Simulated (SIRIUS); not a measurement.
System: rocksalt TaN, space group Fm-3m, 2 atoms in the primitive cell. The cell is scaled at fixed shape and fractional positions; at the middle volume, cubic a = 4.423 Å. Method: WC, all-electron FP-LAPW, no spin polarisation, no spin-orbit coupling, 10×10×10 k mesh, Fermi-Dirac smearing of 0.05 eV (SIRIUS).

It is a metal. At 10.81 Å³/atom some levels near the Fermi level are X single above at +2.02 eV, L double above at +1.82 eV and Γ triple below at −2.10 eV (named by k point, degeneracy and side).

Q: How does each level move against the Fermi level from 10.16 Å³/atom to 11.46 Å³/atom?

A: X single above goes from +2.22 to +1.84 eV, L double above goes from +2.02 to +1.66 eV and Γ triple below goes from −2.27 to −1.94 eV.

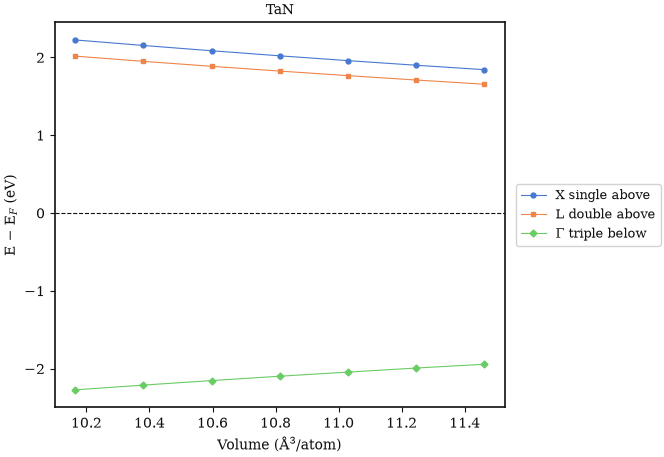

Levels at named k points against volume, from the Fermi level of each run. Each is named by its point, its degeneracy (spin aside) and its side of the Fermi level at the middle volume, where it is the nearest level on that side.

| volume | X single above (eV) | L double above (eV) | Γ triple below (eV) |
| --- | --- | --- | --- |
| 10.16 Å³/atom | 2.22 | 2.02 | −2.27 |
| 10.38 Å³/atom | 2.15 | 1.95 | −2.21 |
| 10.60 Å³/atom | 2.08 | 1.89 | −2.15 |
| 10.81 Å³/atom | 2.02 | 1.82 | −2.10 |
| 11.03 Å³/atom | 1.96 | 1.76 | −2.04 |
| 11.25 Å³/atom | 1.90 | 1.71 | −1.99 |
| 11.46 Å³/atom | 1.84 | 1.66 | −1.94 |

Spin-orbit coupling is left out, which matters for Ta. The usual form of TaN is hexagonal. The Fermi level is that of this mesh and smearing.

Cost: 7 timed runs behind this (WC equation of state; inputs of 2 atoms) needed 1.8 to 8.8 min of wall time each (median 1.8 min), on one thread of Arm Neoverse V1. The hosts were shared with other jobs.
